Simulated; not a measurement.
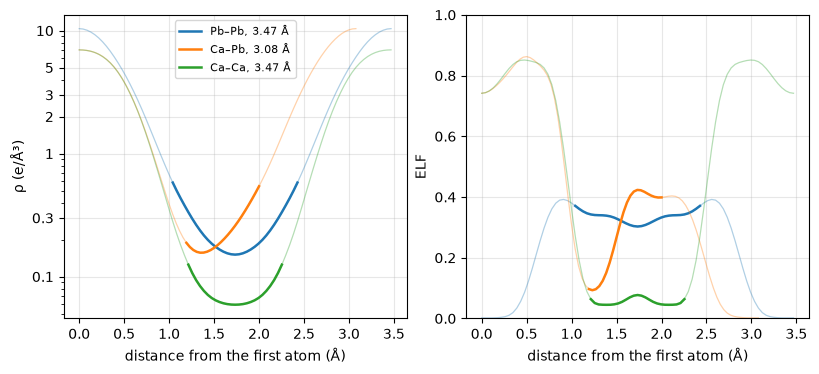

Figure 1: CaPb. Valence electron density and ELF along straight lines between neighbouring atoms. Thin, pale parts lie inside the atomic spheres.

Space group P4mm; a structure from a database of computed crystals, not necessarily the ambient phase; changed on purpose from its base cell (mode 6 frozen in at -0.339 Å, equal normal strain along x, y and z +0.0000); not relaxed (largest force 1.5 eV/Å); computed pressure about 3 GPa in this cell.

These are results of DFT LDA, scalar-relativistic, plane waves, PAW, not measurements.

The density is the valence pseudo-density of a PAW calculation; it isn't the true density close to the nuclei.

### What can be read from the curves?

Pb–Pb (3.47 Å): the density is about 0.15 e/Å³ at the midpoint; the ELF is about 0.30 at the midpoint.
Ca–Pb (3.08 Å): ρ at the midpoint is about 0.18 e/Å³, with its minimum of 0.16 e/Å³ about 1.3 Å from Ca; the ELF is about 0.30 at the midpoint.
Ca–Ca (3.47 Å): ρ at the midpoint is about 0.06 e/Å³; the ELF is about 0.10 at the midpoint (no localised pair shows between them).

Cost: the LDA single point behind this (2 atoms in its input) took 21 s of wall time on one thread of Arm Neoverse V2, with a peak memory of 0.45 GiB. The command was `dft run input.yaml --threads 1 --pin off --max-ram 2048MiB --backend cpu --events-out ev --progress --plain --runs-dir out`. The host was shared with other jobs. The program was a development build.
